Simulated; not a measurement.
**CHAl (singlet): one geometry, many settings**

Aim: run CHAl (singlet) at one geometry under a spread of methods and options, and see what each costs and gives.

Computed with an electronic-structure code, Gaussian basis. Level: the settings change from run to run.

11 further runs of the same task are left out: 3 for a known fault of the program, 3 that didn't finish, 5 set aside as unsound or not needed.

**1. What is computed**

The geometry is a PBE0/def2-TZVP stationary point (not a proven minimum).

3 atoms, charge 0, spin multiplicity 1.

Atoms are counted from 1 here; the program's logs count them from 0.

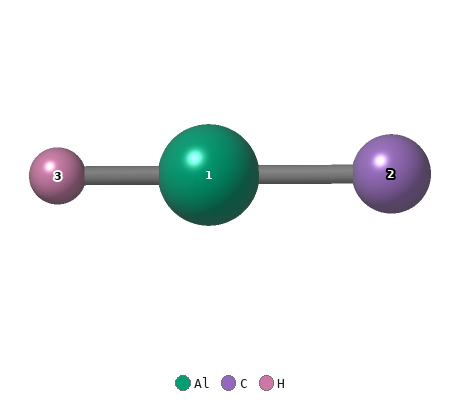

The geometry (aluminium teal, carbon purple, hydrogen pink); atoms are numbered from 1 in the order of the file.

**2. HF/6-31G***

File in.yaml:

```yaml
crystal:
  periodic: [false, false, false]
  atoms:
    - {symbol: Al, position_ang: [0.000000, 0.000000, 0.110806]}
    - {symbol: C, position_ang: [0.000000, 0.000000, -1.812723]}
    - {symbol: H, position_ang: [0.000000, 0.000000, 1.701917]}
basis:
  gaussian: {orbitals: "6-31G*"}
magnetization: {spin_polarized: true, initial_magnetization: 0}
hamiltonian: {xc: hf}
output: {forces: true, orbitals: {seedname: orbitals}}
```

On the command line:

```
dft run in.yaml --threads 1 --pin off --events-out ev --progress --plain --max-ram 2393MiB
```

The program printed (excerpt; [...] marks lines left out):

```text
Functional definition: HF
  name "HF"
  cite "Fock, Z. Phys. 61, 126 (1930) doi:10.1007/BF01340294"
  parent pbe
[...]
339 factors; integrals over basis functions are off by at most 1.1e-3 eV
[...]
mean field -7622.70663678 eV, -280.1293020456 hartree, gradient 1.5e-6 eV, S^2 1.005225; 15 other end points of the search recorded, 0 dependent functions left out
[...]
reference -7622.70663678 eV, -280.1293020456 hartree; 10, 10 occupied and 26, 26 virtual orbitals, 339 factors
Total energy: -7622.70663678 eV, -280.1293020456 hartree
Atom 0 at     0.000000     0.000000     0.110806 Å, force    -0.000000    -0.000000    -0.412468 eV/Å
Atom 1 at     0.000000     0.000000    -1.812723 Å, force     0.000000     0.000000     0.498636 eV/Å
Atom 2 at     0.000000     0.000000     1.701917 Å, force     0.000000    -0.000000    -0.086169 eV/Å
Dipole moment:     0.000000    -0.000000     0.854709 e Å
```

It took 1.5 s on 1 thread of Arm Neoverse V1, shared host.

From the report: ⟨S²⟩ of the determinant 1.005 (pure singlet: 0.00). The determinant is far from a pure spin state, so its energy mixes those of several spin states (harmless only where they are near-degenerate, as at dissociation).

**3. BCCD on RHF/pcseg-2**

File in.yaml:

```yaml
crystal:
  periodic: [false, false, false]
  atoms:
    - {symbol: Al, position_ang: [0.000000, 0.000000, 0.110806]}
    - {symbol: C, position_ang: [0.000000, 0.000000, -1.812723]}
    - {symbol: H, position_ang: [0.000000, 0.000000, 1.701917]}
basis:
  gaussian: {orbitals: pcseg-2}
magnetization: {spin_polarized: false}
correlation: {method: bccd, electrons: outside_noble_gas, diis_vectors: 1}
scf: {lower_state_search: light}
output: {forces: true}
```

Launched as before.

The program printed (excerpt; [...] marks lines left out):

```text
Functional definition: HF
  name "HF"
  cite "Fock, Z. Phys. 61, 126 (1930) doi:10.1007/BF01340294"
  parent pbe
[...]
481 factors; integrals over basis functions are off by at most 1.1e-3 eV
[...]
mean field -7622.50278286 eV, -280.1218105522 hartree, gradient 4.8e-6 eV, S^2 0.000000; 6 other end points of the search recorded, 0 dependent functions left out; unrestricted orbitals would lower it
determinant -7622.50278286 eV, -280.1218105522 hartree, with singles and doubles -7628.63492505 eV, -280.3471626213 hartree
determinant -7619.44617437 eV, -280.0094822619 hartree, with singles and doubles -7626.31354576 eV, -280.2618535059 hartree
unrestricted determinant -7623.64492001 eV, -280.1637833182 hartree, S^2 1.0099
6 core orbitals not correlated: weight in the atoms' cores, before any rotation towards them, 1.000 or more for the frozen orbitals, at most 0.000 for the correlated occupied ones
reference -7622.50278286 eV, -280.1218105522 hartree; 4, 4 occupied and 68, 68 virtual orbitals, 481 factors
second order -5.16992995 eV of doubles, -0.00000000 eV of singles
cycle   1  -5.95340726 eV  change   -3.1e-1 eV  update   3.4e-2
[...]
cycle  49  -5.98359526 eV  change   -2.7e-7 eV  update   1.6e-6
[...]
Total energy: -7628.48637812 eV, -280.3417036221 hartree
Atom 0 at     0.000000     0.000000     0.110806 Å, force     0.000000    -0.000000     0.142971 eV/Å
Atom 1 at     0.000000     0.000000    -1.812723 Å, force    -0.000000    -0.000000     0.054336 eV/Å
Atom 2 at     0.000000     0.000000     1.701917 Å, force     0.000000     0.000000    -0.197307 eV/Å
Dipole moment:    -0.000000    -0.000000     0.687109 e Å
```

It took 8 s on 1 thread of Arm Neoverse V1, shared host; peak memory 0.26 GiB.

From the report: correlation -5.9836 eV; largest double amplitude 0.10.

**4. MRCISD+Q(8,5)/STO-3G**

File in.yaml:

```yaml
crystal:
  periodic: [false, false, false]
  atoms:
    - {symbol: Al, position_ang: [0.000000, 0.000000, 0.110806]}
    - {symbol: C, position_ang: [0.000000, 0.000000, -1.812723]}
    - {symbol: H, position_ang: [0.000000, 0.000000, 1.701917]}
basis:
  gaussian: {orbitals: STO-3G}
correlation: {method: fic_mrcisd_q, electrons: outside_noble_gas, active_space: {window: {electrons: 8, orbitals: 5}}}
scf: {lower_state_search: full}
```

Same command.

The program printed (excerpt; [...] marks lines left out):

```text
Functional definition: HF
  name "HF"
  cite "Fock, Z. Phys. 61, 126 (1930) doi:10.1007/BF01340294"
  parent pbe
[...]
168 factors; integrals over basis functions are off by at most 2.6e-5 eV
[...]
mean field -7528.29549792 eV, -276.6597566867 hartree, gradient 2.8e-6 eV, S^2 0.000000; 5 other end points of the search recorded, 0 dependent functions left out; unrestricted orbitals would lower it
reference -7528.29549792 eV, -276.6597566867 hartree; 10, 10 occupied and 5, 5 virtual orbitals, 168 factors
state -7529.12431308 eV, -276.6902150821 hartree
contracted CI cycle   1: correlation 0.00000000 eV, 0.0000000000 hartree, residual 8.07e0 eV
contracted CI cycle   2: correlation -2.01775490 eV, -0.0741511247 hartree, residual 2.88e0 eV
contracted CI cycle   3: correlation -2.32693496 eV, -0.0855132824 hartree, residual 9.47e-1 eV
contracted CI cycle   4: correlation -2.35841356 eV, -0.0866700999 hartree, residual 4.38e-1 eV
[...]
contracted CI cycle   8: correlation -2.52697036 eV, -0.0928644479 hartree, residual 7.45e-3 eV
contracted CI cycle   9: correlation -2.52697240 eV, -0.0928645228 hartree, residual 2.38e-3 eV
contracted CI cycle  10: correlation -2.52697263 eV, -0.0928645314 hartree, residual 6.84e-4 eV
contracted CI cycle  11: correlation -2.52697265 eV, -0.0928645321 hartree, residual 2.41e-4 eV
contracted CI cycle  12: correlation -2.52697265 eV, -0.0928645321 hartree, residual 7.93e-5 eV
state -7529.01262172 eV, -276.6861105003 hartree; corrected -7531.94870349 eV, -276.7940095149 hartree
state -7529.01262172 eV, -276.6861105003 hartree; corrected -7531.94870349 eV, -276.7940095149 hartree
the orbitals are reached from a further start. From the first start the search ends at -7529.12427227 eV, -276.6902135821 hartree
WARN: the results are in doubt because another end's mean lies 0.112 eV lower, and its corrected mean 0.176 eV higher
Total energy: -7531.94870349 eV, -276.7940095149 hartree
In doubt: another end's mean lies 0.112 eV lower, and its corrected mean 0.176 eV higher
```

It took 0.42 s on 1 thread of Arm Neoverse V1, shared host.

From the report: 2 determinants; active occupations 2.00, 2.00, 2.00, 1.00, 1.00. The program marks this result as in doubt; its last lines say why.

**5. MP2 on UHF/def2-SVPD**

File in.yaml:

```yaml
crystal:
  periodic: [false, false, false]
  atoms:
    - {symbol: Al, position_ang: [0.000000, 0.000000, 0.110806]}
    - {symbol: C, position_ang: [0.000000, 0.000000, -1.812723]}
    - {symbol: H, position_ang: [0.000000, 0.000000, 1.701917]}
basis:
  gaussian: {orbitals: def2-SVPD}
magnetization: {spin_polarized: true, initial_magnetization: 0}
correlation: {method: mp2, electrons: all}
```

Launched as before.

The program printed (excerpt; [...] marks lines left out):

```text
Functional definition: HF
  name "HF"
  cite "Fock, Z. Phys. 61, 126 (1930) doi:10.1007/BF01340294"
  parent pbe
[...]
493 factors; integrals over basis functions are off by at most 9.2e-4 eV
[...]
mean field -7620.38987504 eV, -280.0441626218 hartree, gradient 5.9e-6 eV, S^2 1.011869; 27 other end points of the search recorded, 0 dependent functions left out
reference -7620.38987504 eV, -280.0441626218 hartree; 10, 10 occupied and 42, 42 virtual orbitals, 493 factors
second order -4.45820870 eV of doubles, -0.00000000 eV of singles
Total energy: -7624.84808374 eV, -280.2079987696 hartree
```

Run time: 4.1 s. Hardware: 1 thread of Arm Neoverse V1, shared host.

From the report: ⟨S²⟩ of the determinant 1.012 (pure singlet: 0.00). The determinant is far from a pure spin state, so its energy mixes those of several spin states (harmless only where they are near-degenerate, as at dissociation).

**6. BCCD(T)/cc-pVDZ**

in.yaml, as its differences from that of step 5:

```diff
@@ -7,4 +7,7 @@
 basis:
-  gaussian: {orbitals: def2-SVPD}
+  gaussian: {orbitals: cc-pVDZ}
 magnetization: {spin_polarized: true, initial_magnetization: 0}
-correlation: {method: mp2, electrons: all}
+hamiltonian: {xc: {name: r2SCAN}}
+correlation: {method: bccd_t, electrons: outside_noble_gas}
+scf: {omitted_lower_state_checks: [cluster_reference]}
+output: {forces: true}
```

The command is unchanged.

The program printed (excerpt; [...] marks lines left out):

```text
Functional definition: r2SCAN
  name "r2SCAN"
  cite "Furness, Kaplan, Ning, Perdew & Sun, J. Phys. Chem. Lett. 11, 8208 (2020) doi:10.1021/acs.jpclett.0c02405"
  cite "Furness, Kaplan, Ning, Perdew & Sun, J. Phys. Chem. Lett. 11, 9248 (2020) doi:10.1021/acs.jpclett.0c03077"
  parent r2scan
[...]
357 factors; integrals over basis functions are off by at most 1.0e-3 eV
[...]
mean field -7642.38156763 eV, -280.8523424179 hartree, gradient 1.7e-6 eV, S^2 1.008733; 6 other end points of the search recorded, 0 dependent functions left out
6 core orbitals not correlated: weight in the atoms' cores, before any rotation towards them, 1.000 or more for the frozen orbitals, at most 0.000 for the correlated occupied ones
reference -7623.06945533 eV, -280.1426353812 hartree; 4, 4 occupied and 27, 27 virtual orbitals, 357 factors
second order -4.38548474 eV of doubles, -0.22234296 eV of singles
cycle   1  -4.81968897 eV  change   -2.2e-1 eV  update   1.0e-1
[...]
cycle  19  -5.15893674 eV  change   -6.4e-7 eV  update   5.3e-7
perturbative correction -0.29825787 eV, -0.0109607747 hartree
WARN: the results are in doubt because among natural orbitals full CI differs from the method by +0.590 eV
[...]
Total energy: -7628.52664994 eV, -280.3431835843 hartree
Atom 0 at     0.000000     0.000000     0.110806 Å, force     0.000000    -0.000000     0.380528 eV/Å
Atom 1 at     0.000000     0.000000    -1.812723 Å, force     0.000000    -0.000000    -0.591119 eV/Å
Atom 2 at     0.000000     0.000000     1.701917 Å, force     0.000000     0.000000     0.210590 eV/Å
Dipole moment:     0.000000     0.000000     0.628446 e Å
In doubt: among natural orbitals full CI differs from the method by +0.590 eV
Checks for a lower state left out: cluster_reference
```

Wall time 11 s (1 thread of Arm Neoverse V1, shared host).

From the report: ⟨S²⟩ of the determinant 1.009 (pure singlet: 0.00); correlation -5.4572 eV; largest double amplitude 0.09. The determinant is far from a pure spin state, so its energy mixes those of several spin states (harmless only where they are near-degenerate, as at dissociation). Mind the lines of doubt at the end of the log.

**7. BCCD(T)/def2-mTZVP**

File in.yaml:

```yaml
crystal:
  periodic: [false, false, false]
  atoms:
    - {symbol: Al, position_ang: [0.000000, 0.000000, 0.110806]}
    - {symbol: C, position_ang: [0.000000, 0.000000, -1.812723]}
    - {symbol: H, position_ang: [0.000000, 0.000000, 1.701917]}
basis:
  gaussian: {orbitals: def2-mTZVP}
magnetization: {spin_polarized: true, initial_magnetization: 0}
hamiltonian: {xc: {name: r2SCAN}}
correlation: {method: bccd_t, electrons: valence, diis_vectors: 1}
output: {forces: true}
```

Launched as before.

The program printed (excerpt; [...] marks lines left out):

```text
Functional definition: r2SCAN
  name "r2SCAN"
  cite "Furness, Kaplan, Ning, Perdew & Sun, J. Phys. Chem. Lett. 11, 8208 (2020) doi:10.1021/acs.jpclett.0c02405"
  cite "Furness, Kaplan, Ning, Perdew & Sun, J. Phys. Chem. Lett. 11, 9248 (2020) doi:10.1021/acs.jpclett.0c03077"
  parent r2scan
[...]
402 factors; integrals over basis functions are off by at most 1.2e-3 eV
[...]
mean field -7642.58330735 eV, -280.8597562160 hartree, gradient 2.4e-6 eV, S^2 1.003896; 8 other end points of the search recorded, 0 dependent functions left out
6 core orbitals not correlated: weight in the atoms' cores, before any rotation towards them, 1.000 or more for the frozen orbitals, at most 0.000 for the correlated occupied ones
reference -7623.08464571 eV, -280.1431936173 hartree; 4, 4 occupied and 34, 34 virtual orbitals, 402 factors
second order -4.27732625 eV of doubles, -0.24055911 eV of singles
cycle   1  -4.58100067 eV  change   -7.1e-2 eV  update   1.0e-1
[...]
cycle  68  -4.91399090 eV  change   -7.1e-7 eV  update   6.1e-7
perturbative correction -0.32538027 eV, -0.0119575045 hartree
WARN: the results are in doubt because among natural orbitals full CI differs from the method by +0.562 eV
[...]
Total energy: -7628.32401688 eV, -280.3357369566 hartree
Atom 0 at     0.000000     0.000000     0.110806 Å, force    -0.000000     0.000000    -0.025012 eV/Å
Atom 1 at     0.000000     0.000000    -1.812723 Å, force    -0.000000     0.000000    -0.275920 eV/Å
Atom 2 at     0.000000     0.000000     1.701917 Å, force    -0.000000    -0.000000     0.300932 eV/Å
Dipole moment:     0.000000    -0.000000     0.721091 e Å
In doubt: among natural orbitals full CI differs from the method by +0.562 eV
```

Run time: 18 s. Hardware: 1 thread of Arm Neoverse V1, shared host.

From the report: ⟨S²⟩ of the determinant 1.004 (pure singlet: 0.00); correlation -5.2394 eV; largest double amplitude 0.09. The determinant is far from a pure spin state, so its energy mixes those of several spin states (harmless only where they are near-degenerate, as at dissociation). Mind the lines of doubt at the end of the log.

**8. The runs in one table**

 † marks a result that the program doubts.

| level | correlated | functions | energy (eV) | time |
| --- | --- | --- | --- | --- |
| HF/6-31G* |  | 36 | -7622.7066 | 1.5 s |
| BCCD on RHF/pcseg-2 | outside noble gas | 78 | -7628.4864 | 8 s |
| MRCISD+Q(8,5)/STO-3G † | outside noble gas | 15 | -7531.9487 | 0.42 s |
| MP2 on UHF/def2-SVPD | all | 52 | -7624.8481 | 4.1 s |
| BCCD(T)/cc-pVDZ (on r2SCAN orbitals) † | outside noble gas | 37 | -7628.5266 | 11 s |
| BCCD(T)/def2-mTZVP (on r2SCAN orbitals) † | valence | 44 | -7628.3240 | 18 s |

**9. Results**

| quantity | value |
| --- | --- |
| runs | 6 |
| quickest | MRCISD+Q(8,5)/STO-3G †, 0.42 s |
| slowest | BCCD(T)/def2-mTZVP (on r2SCAN orbitals) †, 18 s |

**Reading.** Total energies in different bases, with other cores or another treatment of relativity can't be set against each other. BCCD(T)/def2-mTZVP (on r2SCAN orbitals) † took 43 times as long as MRCISD+Q(8,5)/STO-3G †; the jobs differ in more than the method.
